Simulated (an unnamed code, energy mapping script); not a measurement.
**EuGe3Rh: exchange couplings from total energies**

How strongly do the moments of EuGe3Rh couple under PBEsol+U (1.98 eV)? The plan is to run several orders and fit a Heisenberg model.

Program: the unnamed code. Level of theory: PBEsol with U = 1.98 eV on Eu f, ortho-atomic projectors; plane waves, U on orthogonalised atomic orbitals unless named otherwise, collinear spin, no spin–orbit coupling. Results are calculated unless marked as measured.

### Step 1. Set-up

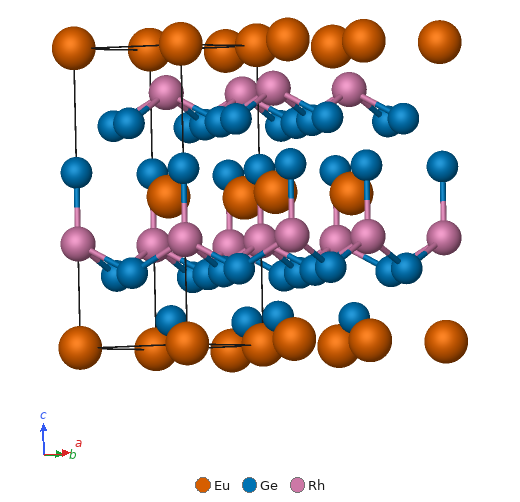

Start, viewed from a free direction; europium orange, germanium blue, rhodium pink. 2×2×1 cells are drawn. This picture shows the conventional cell, with its axes. Some periodic images of atoms are drawn too.

The cell comes from a database of computed structures, and need not be the one that the compound takes in experiment.

A Hubbard U penalises fractional filling of the shell. It raises the cost of virtual hops to the neighbours, so couplings that rest on such hops usually weaken.

### Step 2. Which atoms carry moments

One run in the crystal's own cell, under PBEsol with U = 4.8 eV on Eu f, ortho-atomic projectors, shows which elements keep a moment. Transition or f elements with 0.3 μB or more enter the spin model; moments induced on other atoms do not.

Input file input.yaml:

```yaml
crystal:
  lattice:
    - [-2.20491697, 2.20491697, 5.03500191]
    - [2.20491697, -2.20491697, 5.03500191]
    - [2.20491697, 2.20491697, -5.03500191]
  atoms:
    - { symbol: Eu, position: [0.00195683, 0.00195683, 0.0], spin: 7.0 }
    - { symbol: Ge, position: [0.24426867, 0.74426867, 0.5] }
    - { symbol: Ge, position: [0.74426867, 0.24426867, 0.5] }
    - { symbol: Ge, position: [0.58653914, 0.58653914, 0.0] }
    - { symbol: Rh, position: [0.3487667, 0.3487667, 0.0] }
magnetization:
  spin_polarized: true
kpoints:
  mp_grid: { grid: [10, 10, 10] }
hamiltonian:
  xc: pbesol
  hubbard:
    sites: [{ species: Eu, l: f, u_eff: 4.8 }]
    projectors: ortho-atomic
scf:
  occupations: { method: fermi_dirac, width: 0.1 }
output:
  eigenvalues: true
```

Launch:

```
dft run input.yaml --threads 4 --pin off --max-ram 8192MiB --backend cpu --events-out ev --progress --plain --runs-dir out
```

Numbers of over 12 decimals in the logs are rounded to 6 here.

Log:

```text
Engine: dft, x86_64-unknown-linux-gnu
Pseudopotentials: kind: paw
Pseudopotential: Eu, paw, valence charge 17, recommended cutoff 420 eV (normal), Eu.paw
Pseudopotential: Ge, paw, valence charge 14, recommended cutoff 420 eV (normal), Ge.paw
Pseudopotential: Rh, paw, valence charge 17, recommended cutoff 420 eV (normal), Rh.paw
Functional definition: PBEsol
  exchange = pbesol_x
  correlation = pbesol_c
Crystal: 5 atoms, lattice volume = 97.914 Å³
Basis set: ecut = 420 eV, 1929 PW (Γ)
Bands: 51, of which v1, the nominal top of the filled ones, is band 38 counted from 1 (37 counted from 0)
Symmetry: 8 space group operations
Space group: I4mm (ITA 107), of the structure as read, at distance tolerance 4.6e-5 Å
Magnetic group: BNS 107.227 (UNI 887), of the structure as read, at distance tolerance 4.6e-5 Å
k-points: 102 of 1000 (time reversal used)
Non-local potential: Eu, projectors of the file, l = 0: 3, l = 1: 2, l = 2: 2, l = 3: 3
Non-local potential: Ge, projectors of the file, l = 0: 2, l = 1: 2, l = 2: 3, l = 3: 1
Non-local potential: Rh, projectors of the file, l = 0: 3, l = 1: 2, l = 2: 2, l = 3: 1
PAW form: soft (Blöchl's): semilocal exchange-correlation on the pseudo side does not see the compensation charge
PAW frozen core: Eu, regenerated for the run's functional, and the local potential with it (the file was generated under x = pbe(κ = 0.804, μ = 0.219515), c = pbe(β = 0.066725))
PAW frozen core: Ge, regenerated for the run's functional, and the local potential with it (the file was generated under x = pbe(κ = 0.804, μ = 0.219515), c = pbe(β = 0.066725))
PAW frozen core: Rh, regenerated for the run's functional, and the local potential with it (the file was generated under x = pbe(κ = 0.804, μ = 0.219515), c = pbe(β = 0.066725))
PAW one-centre angular grid: Eu, 590 points (default); XC on 64 Gauss nodes
PAW one-centre angular grid: Ge, 590 points (default); XC on 64 Gauss nodes
PAW one-centre angular grid: Rh, 590 points (default); XC on 64 Gauss nodes
Initial density: superposition of atomic densities (chi_scale 0.1, normalization cell, long waves kept (reshape's long-wave potential 0.01 eV rms))
Initial wavefunctions: pseudopotential atomic-orbital guess
Functional: x = pbesol(κ = 0.804, μ = 0.123457), c = pbesol(β = 0.046)
SCF iter   1: F=—  HF=-27767.224756 eV  |F-HF|=—  |Δ(HF+E_count)|=         —  Δρ=6.38e-2 (↑6.38e-2 ↓5.62e-2)  dr2=1.82e1  dr2_m=4.61e-1  M=6.822 μB ∫|m|=7.034 μB  β_m=0.30  ethr=3.10e-3  ⟨swp⟩=6.3  Hψ=36239  notcnv=0  defer=12
preconditioner: auto → Kerker (q_TF=auto, 2.615 Å⁻¹)  [metal: Δε(μ)=0.016 eV  Ē_g=18.648 eV  σ=0.100 eV  W_gap=0.04  n_scr=32 (ndim 8)  ℏωp=30.5 eV  f_vac=0.000  D(μ)=1.88/eV (n_scr^D=10)]
[...]
SCF iter   6: F=—  HF=-27766.769562 eV  |F-HF|=—  |Δ(HF+E_count)|=   3.58e-8  Δρ=1.09e-4 (↑1.09e-4 ↓4.40e-5)  dr2=1.66e-5  dr2_m=2.08e-6  M=6.954 μB ∫|m|=7.118 μB  β_m=0.83  ethr=7.43e-8  ⟨swp⟩=2.1  Hψ=14829  notcnv=0  defer=8
SCF iter   7: F=—  HF=-27766.769574 eV  |F-HF|=—  |Δ(HF+E_count)|=   1.24e-5  Δρ=4.97e-5 (↑4.97e-5 ↓1.41e-5)  dr2=2.32e-6  dr2_m=5.20e-7  M=6.954 μB ∫|m|=7.118 μB  β_m=0.79  ethr=2.19e-8  ⟨swp⟩=2.0  Hψ=15328  notcnv=0  defer=8
SCF iter   8: F=—  HF=-27766.769576 eV  |F-HF|=—  |Δ(HF+E_count)|=   2.12e-6  Δρ=1.73e-5 (↑1.73e-5 ↓5.77e-6)  dr2=3.70e-7  dr2_m=6.07e-8  M=6.954 μB ∫|m|=7.118 μB  β_m=0.68  ethr=3.05e-9  ⟨swp⟩=2.0  Hψ=16452  notcnv=0  defer=9
SCF iter   9: F=—  HF=-27766.769576 eV  |F-HF|=—  |Δ(HF+E_count)|=   1.80e-7  Δρ=3.84e-6 (↑3.84e-6 ↓2.26e-6)  dr2=4.71e-8  dr2_m=2.57e-9  M=6.954 μB ∫|m|=7.118 μB  β_m=0.84  ethr=4.86e-10  ⟨swp⟩=2.0  Hψ=17256  notcnv=0  defer=9
SCF iter  10: F=-27766.769577 eV  HF=-27766.769577 eV  |F-HF|=1.96e-9  |Δ(HF+E_count)|=   2.24e-8  Δρ=7.67e-7 (↑6.92e-7 ↓7.67e-7)  dr2=3.79e-9  dr2_m=1.90e-11  M=6.954 μB ∫|m|=7.118 μB  ethr=6.20e-11  ⟨swp⟩=4.1  Hψ=35351  notcnv=0
SCF 1 converged in 10 iterations: F = -27766.769577 eV  dr2 = 3.79e-9
[...]
SCF converged after 20 iterations (10 of them in the search for the orbital order of the open f shells)
Magnetization: 6.9535 μB (41.4768 up, 34.5232 down)
Absolute magnetization: 7.1165 μB (∫|ρ↑−ρ↓|, with the PAW one-centre terms)
Spin contamination: 0.1114 ħ² per cell (⟨S²⟩ above its minimum at these occupations)
Per-site moments (μB) at R_I (Å): [(6.868032, 1.333389), (-0.010863, 1.007800), (-0.010863, 1.007800), (-0.00878569, 0.987677), (-0.026283, 0.987677)]
Free energy (F): -27766.769577 eV
Harris-Foulkes:  -27766.769577 eV  (|F-HF|=1.96e-9)
Internal energy: -27766.710339 eV  (E = F + TS)
E sigma→0 (E₀):  -27766.739958 eV
Entropy (-TS):   -0.059237 eV (-11.847 meV/atom)
Fermi energy:    13.151367 eV
--- Per-component energies (eV) ---
  E_band       = -452.582065
  E_kinetic    = 1263.673337
  E_local      = -10425.034176  (includes V_loc(G=0)·N_el)
  E_nonlocal   = 2094.618107
  E_hartree    = 4371.013712
  E_xc         = -624.001543
  E_vxc        = -677.871854  (∫ρ·V_xc dr)
  E_hubbard    = 0.262997  (on-site DFT+U / exact-exchange correction)
  E_vhub       = -16.066987  (the Hubbard potential's part of the band-sum identity)
  E_paw        = -15748.578692  (= ΣΔE_a)
  E_vpaw       = -1433.933357  (= ΣTr[D̂ρ^β])
  E_aug_tail   = 0.001754  (compensation charges beyond the density's cutoff)
  E_ewald      = -8702.282675
  E_core_change = 3.616840  (= ΣΔE_core)
  E_smearing   = -0.059237  (= −TS)
  E_closure    = -0.000000  (closes the sum)
  Σ components = -27766.769577   (vs F -27766.769577, Δ=0.00e0)
--- Band table (eV; the first three rows and the last of 204) ---
  k-point 0 ↑: bands = [... 34 lower, 11.9297, 11.9297, 12.0494, 12.0529, 12.0529, 12.0697, 12.1367, 14.1091, ... 9 higher]
  k-point 1 ↑: bands = [... 34 lower, 11.8828, 11.9500, 11.9781, 12.0394, 12.0966, 12.2314, 12.4024, 13.1559, ... 9 higher]
  k-point 2 ↑: bands = [... 34 lower, 11.8786, 11.9486, 11.9878, 12.0375, 12.1003, 12.2823, 12.2852, 12.5711, ... 9 higher]
  k-point 101 ↓: bands = [... 34 lower, 15.3348, 15.3348, 15.6219, 15.6317, 16.7549, 16.8169, 16.9004, 16.9004, ... 9 higher]
Occupation matrices written to <dir>
```

Wall time 1.8 min (4 threads of Intel Xeon at 2.70GHz, shared host); peak memory 1.2 GiB; 6.3 min of CPU time.

Reading the cycles: dr2 is the Hartree energy of the density residual (eV), the measure of convergence; HF is the Harris–Foulkes estimate of the energy, which meets the free energy F at convergence.

Spin moment in the sphere by atom:

```
atom  spin moment in the sphere (μB)
 Eu1                            6.87
 Ge2                           -0.01
 Ge3                           -0.01
 Ge4                           -0.01
 Rh5                           -0.03
```

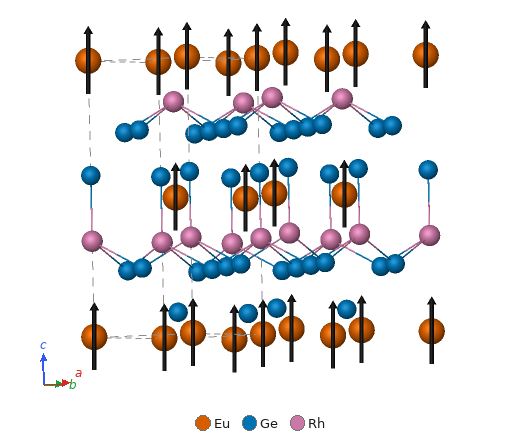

Spin moment in the sphere as arrows, the longest 6.87 μB. Up and down stand for the sign. Arrows give size and sign along the axis of quantisation, drawn up and down the page. 2×2×1 conventional cells are drawn. Some periodic images of atoms are drawn too.

The run ends ferromagnetic; Eu carries the moments.

### Step 3. A run to fix the orbital filling

A corrected shell can settle in several orbital fillings. One parallel run, with an occupation width a fifth wider than the orders use, therefore is to supply the occupation matrices. All orders start from them.

input.yaml, the sections that differ from step 2:

```yaml
kpoints:
  mp_grid: { grid: [9, 9, 9] }
hamiltonian:
  xc: pbesol
  hubbard:
    sites: [{ species: Eu, l: f, u_eff: 1.98 }]
    projectors: ortho-atomic
scf:
  occupations: { method: fermi_dirac, width: 0.12 }
# crystal, magnetization, output: as in step 2
```

Log:

```text
[...]
Crystal: 5 atoms, lattice volume = 97.914 Å³
Basis set: ecut = 420 eV, 1929 PW (Γ)
Bands: 50, of which v1, the nominal top of the filled ones, is band 38 counted from 1 (37 counted from 0)
Symmetry: 8 space group operations
[...]
k-points: 75 of 729 (time reversal used)
[...]
Starting moments: Σ|m| = 7 μB on 1 of 5 sites
[...]
SCF iter   1: F=—  HF=-27766.579237 eV  |F-HF|=—  |Δ(HF+E_count)|=         —  Δρ=3.71e-2 (↑3.71e-2 ↓2.82e-2)  dr2=2.76e0  dr2_m=3.26e-1  M=6.632 μB ∫|m|=6.848 μB  β_m=0.30  ethr=3.10e-3  ⟨swp⟩=6.1  Hψ=24997  notcnv=0
[...]
SCF iter  14: F=-27767.004806 eV  HF=-27767.004806 eV  |F-HF|=3.19e-8  |Δ(HF+E_count)|=   6.37e-9  Δρ=5.03e-6 (↑5.03e-6 ↓5.43e-7)  dr2=3.07e-8  dr2_m=5.53e-9  M=6.832 μB ∫|m|=7.003 μB  ethr=6.91e-11  ⟨swp⟩=7.0  Hψ=23173  notcnv=0
SCF 1 converged in 14 iterations: F = -27767.004806 eV  dr2 = 3.07e-8
[...]
SCF converged after 14 iterations
Magnetization: 6.8325 μB (41.4162 up, 34.5838 down)
Absolute magnetization: 7.0016 μB (∫|ρ↑−ρ↓|, with the PAW one-centre terms)
[...]
Per-site moments (μB) at R_I (Å): [(6.757870, 1.333389), (-0.011225, 1.007800), (-0.011225, 1.007800), (-0.00883932, 0.987677), (-0.027315, 0.987677)]
Free energy (F): -27767.004806 eV
[...]
Internal energy: -27766.879077 eV  (E = F + TS)
E sigma→0 (E₀):  -27766.941942 eV
Entropy (-TS):   -0.125728 eV (-25.146 meV/atom)
Fermi energy:    13.239107 eV
[...]
--- Band table (eV; the first three rows and the last of 150) ---
  k-point 0 ↑: bands = [... 34 lower, 12.4456, 12.4456, 12.5732, 12.5732, 12.6348, 12.6670, 12.7172, 14.1619, ... 8 higher]
  k-point 1 ↑: bands = [... 34 lower, 12.3291, 12.4296, 12.5671, 12.5731, 12.6690, 12.6842, 12.7742, 13.1649, ... 8 higher]
  k-point 2 ↑: bands = [... 34 lower, 12.2718, 12.5427, 12.5724, 12.5803, 12.6495, 12.6831, 12.7118, 12.7948, ... 8 higher]
  k-point 74 ↓: bands = [... 34 lower, 14.5916, 15.4016, 15.5575, 15.8341, 16.3069, 16.4451, 16.4817, 17.3245, ... 8 higher]
Occupation matrices written to <dir>
```

Elapsed: 44 s, on 4 threads; peak memory 0.94 GiB; 2.6 min of CPU time.

Read from the output:

```yaml
final_state: ferromagnetic
electrons_in_the_corrected_shells: 6.811 e
largest_moment: 6.758 μB
```

### Step 4. Run 1 (parallel; cell A, 10 atoms)

The parallel order is the zero of energy for this cell and mesh.

Input file input.yaml:

```yaml
crystal:
  lattice:
    - [4.40983394, 0.0, 0.0]
    - [2.20491697, -2.20491697, -5.03500191]
    - [2.20491697, 6.61475091, -5.03500191]
  atoms:
    - { symbol: Eu, position: [0.00195683, 0.997064755, 0.999021585], spin: 7.0 }
    - { symbol: Eu, position: [0.00195683, 0.497064755, 0.499021585], spin: 7.0 }
    - { symbol: Ge, position: [0.74426867, 0.633596995, 0.877865665] }
    - { symbol: Ge, position: [0.74426867, 0.133596995, 0.377865665] }
    - { symbol: Ge, position: [0.24426867, 0.383596995, 0.127865665] }
    - { symbol: Ge, position: [0.24426867, 0.883596995, 0.627865665] }
    - { symbol: Ge, position: [0.58653914, 0.12019129, 0.70673043] }
    - { symbol: Ge, position: [0.58653914, 0.62019129, 0.20673043] }
    - { symbol: Rh, position: [0.3487667, 0.47684995, 0.82561665] }
    - { symbol: Rh, position: [0.3487667, 0.97684995, 0.32561665] }
magnetization:
  spin_polarized: true
kpoints:
  mp_grid: { grid: [7, 7, 7] }
hamiltonian:
  xc: pbesol
  hubbard:
    sites:
      - { species: Eu, l: f, u_eff: 1.98 }
      - { site: 0, l: f, u_eff: 1.98, starting_ns: [{ spin: up, occupation_matrix: eu1_major }, { spin: down, occupation_matrix: eu1_minor }] }
      - { site: 1, l: f, u_eff: 1.98, starting_ns: [{ spin: up, occupation_matrix: eu1_major }, { spin: down, occupation_matrix: eu1_minor }] }
    projectors: ortho-atomic
    occupation_matrices:
      eu1_major:
        matrix:
          - [0.956, 0.0, 0.0, 0.0, 0.0, 0.0, 0.0]
          - [0.0, 0.981, 0.0, 0.0, 0.0, -0.009, 0.0]
          - [0.0, 0.0, 0.981, 0.0, 0.0, 0.0, 0.009]
          - [0.0, 0.0, 0.0, 0.971, 0.0, 0.0, 0.0]
          - [0.0, 0.0, 0.0, 0.0, 0.964, 0.0, 0.0]
          - [0.0, -0.009, 0.0, 0.0, 0.0, 0.97, 0.0]
          - [0.0, 0.0, 0.009, 0.0, 0.0, 0.0, 0.97]
      eu1_minor:
        matrix:
          - [0.003, 0.0, 0.0, 0.0, 0.0, 0.0, 0.0]
          - [0.0, 0.002, 0.0, 0.0, 0.0, 0.001, 0.0]
          - [0.0, 0.0, 0.002, 0.0, 0.0, 0.0, -0.001]
          - [0.0, 0.0, 0.0, 0.004, 0.0, 0.0, 0.0]
          - [0.0, 0.0, 0.0, 0.0, 0.003, 0.0, 0.0]
          - [0.0, 0.001, 0.0, 0.0, 0.0, 0.003, 0.0]
          - [0.0, 0.0, -0.001, 0.0, 0.0, 0.0, 0.003]
scf:
  occupations: { method: fermi_dirac, width: 0.1 }
output:
  eigenvalues: true
  write_density: true
  write_potential: true
  elf: true
  volumetric_format: npy
```

Log:

```text
[...]
Crystal: 10 atoms, lattice volume = 195.828 Å³
Basis set: ecut = 420 eV, 3837 PW (Γ)
Bands: 100, of which v1, the nominal top of the filled ones, is band 76 counted from 1 (75 counted from 0)
Symmetry: 4 space group operations
[...]
k-points: 100 of 343 (time reversal used)
[...]
Starting moments: Σ|m| = 14 μB on 2 of 10 sites
[...]
SCF iter   1: F=—  HF=-55531.168945 eV  |F-HF|=—  |Δ(HF+E_count)|=         —  Δρ=2.07e-1 (↑2.07e-1 ↓1.58e-1)  dr2=1.24e1  dr2_m=5.83e1  M=14.419 μB ∫|m|=14.974 μB  β_m=1.00  ethr=3.10e-3  ⟨swp⟩=6.0  Hψ=66450  notcnv=0  defer=34
[...]
SCF iter  16: F=—  HF=-55533.971536 eV  |F-HF|=—  |Δ(HF+E_count)|=   4.98e-4  Δρ=1.08e-4 (↑1.59e-5 ↓1.08e-4)  dr2=2.93e-5  dr2_m=4.30e-6  M=13.688 μB ∫|m|=14.017 μB  β_m=0.30  ethr=9.67e-8  ⟨swp⟩=2.0  Hψ=21969  notcnv=0  defer=2039
[...]
spin-set hold released at iteration 16 (settled: charge residual and site-moment steps within their bounds): the magnetisation degrees of freedom join the quasi-Newton model from the next iteration; the mixer history was flushed
SCF iter  17: F=—  HF=-55533.971847 eV  |F-HF|=—  |Δ(HF+E_count)|=   3.11e-4  Δρ=1.30e-4 (↑1.30e-4 ↓6.91e-5)  dr2=8.23e-6  dr2_m=1.75e-5  M=13.690 μB ∫|m|=14.020 μB  β_m=0.65  ethr=1.93e-8  ⟨swp⟩=2.0  Hψ=30903  notcnv=0  defer=2046
[...]
SCF iter  22: F=-55533.972189 eV  HF=-55533.972189 eV  |F-HF|=2.92e-8  |Δ(HF+E_count)|=   6.17e-9  Δρ=3.20e-6 (↑3.20e-6 ↓6.30e-7)  dr2=2.49e-8  dr2_m=4.01e-9  M=13.690 μB ∫|m|=14.018 μB  ethr=6.58e-11  ⟨swp⟩=9.9  Hψ=68119  notcnv=0
SCF 1 converged in 22 iterations: F = -55533.972189 eV  dr2 = 2.49e-8
[...]
SCF converged after 22 iterations
Magnetization: 13.6896 μB (82.8448 up, 69.1552 down)
Absolute magnetization: 14.0158 μB (∫|ρ↑−ρ↓|, with the PAW one-centre terms)
[...]
Per-site moments (μB) at R_I (Å): [(6.763842, 1.333389), (6.763842, 1.333389), (-0.011029, 1.007800), (-0.011029, 1.007800), (-0.010862, 1.007800), (-0.010862, 1.007800), (-0.00823781, 0.987677), (-0.00823781, 0.987677), (-0.026557, 0.987677), (-0.026557, 0.987677)]
Free energy (F): -55533.972189 eV
[...]
Internal energy: -55533.809399 eV  (E = F + TS)
E sigma→0 (E₀):  -55533.890794 eV
Entropy (-TS):   -0.162791 eV (-16.279 meV/atom)
Fermi energy:    13.227594 eV
[...]
--- Specified on-site occupations, and those of the state reported ---
  electrons in the specified blocks: 13.6260 specified, 13.6350 found
  site 0 (l=f) ↑: largest change of an orbital's occupation 0.0017; electrons 6.7930 specified, 6.7989 found; spectral distance 0.0031
[...]
site 0 (l=f) ↓: largest change of an orbital's occupation 0.0007; electrons 0.0200 specified, 0.0186 found; spectral distance 0.0011
[...]
--- Band table (eV; the first three rows and the last of 200) ---
  k-point 0 ↑: bands = [... 72 lower, 12.5921, 12.6051, 12.6055, 12.6518, 12.6687, 12.6716, 12.6853, 12.6997, ... 20 higher]
  k-point 1 ↑: bands = [... 72 lower, 12.5932, 12.6049, 12.6090, 12.6488, 12.6725, 12.6830, 12.6981, 12.7031, ... 20 higher]
  k-point 2 ↑: bands = [... 72 lower, 12.5959, 12.6055, 12.6174, 12.6429, 12.6750, 12.7109, 12.7289, 12.7337, ... 20 higher]
  k-point 99 ↓: bands = [... 72 lower, 15.3076, 16.5525, 16.5711, 16.6575, 16.7058, 17.0343, 17.2101, 17.7126, ... 20 higher]
Occupation matrices written to <dir>
```

It took 6.2 min on 4 threads; peak memory 3.2 GiB; 23 min of CPU time.

Spin moment in the sphere by atom:

```
atom  spin moment in the sphere (μB)
 Eu1                            6.76
 Eu2                            6.76
 Ge3                           -0.01
 Ge4                           -0.01
 Ge5                           -0.01
 Ge6                           -0.01
 Ge7                           -0.01
 Ge8                           -0.01
 Rh9                           -0.03
Rh10                           -0.03
```

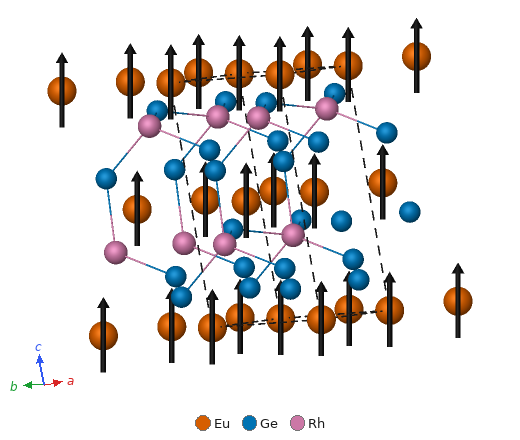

Spin moment in the sphere as arrows, the longest 6.76 μB. Up and down stand for the sign. Arrows give size and sign along the axis of quantisation, drawn up and down the page. 2×2×1 cells are drawn. Some periodic images of atoms are drawn too.

The run ends ferromagnetic.

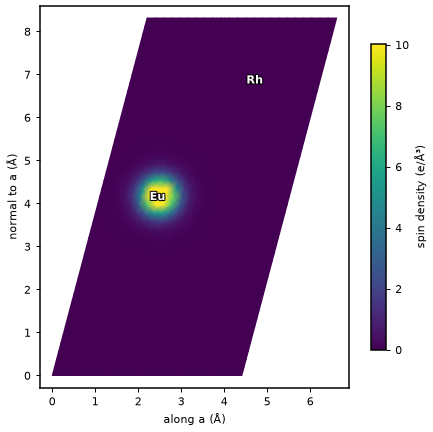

Spin density in the ac plane at fractional y = 0.477, with atoms of Eu and Rh within 0.2 Å of it. The map starts off the cell's origin, so that atoms lie inside it.

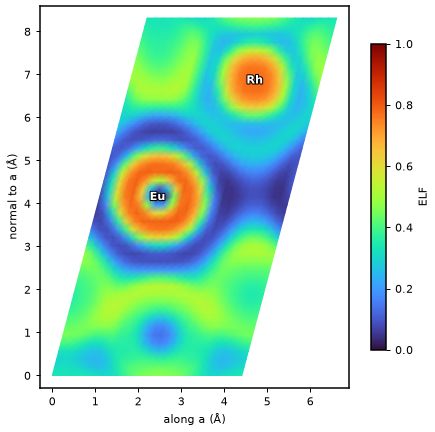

ELF in the ac plane at fractional y = 0.477, with atoms of Eu and Rh within 0.2 Å of it. It is the smooth field of the valence electrons, not physical close to the nuclei. The map starts off the cell's origin, so that atoms lie inside it.

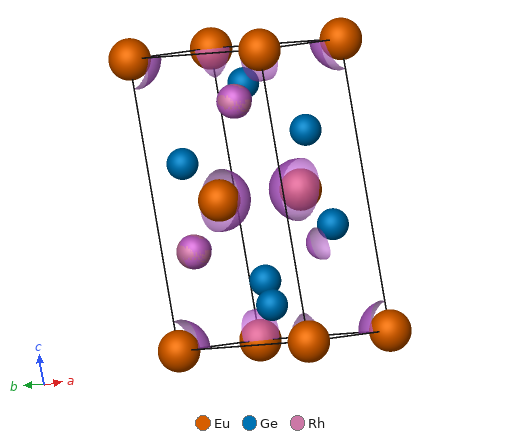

Surface of ELF = 0.72.

[end of part 1 of 3]

[Logs and program files are shortened in this print: banners, set-up blocks, solver, clock and traceback lines can be left out without a mark of their own.]

[Logs are printed without paths, hosts, clocks, repeated set-up lines and the standing remarks that a program may print on its own settings, such as how far it seeks lower states.]

[Hosts, paths, dates, database ids (printed as entryN), source tags and the programs' standing remarks are cut or masked in the printed files.]

[Where a cell is said to come from a database of computed structures, the database is the Materials Project.]
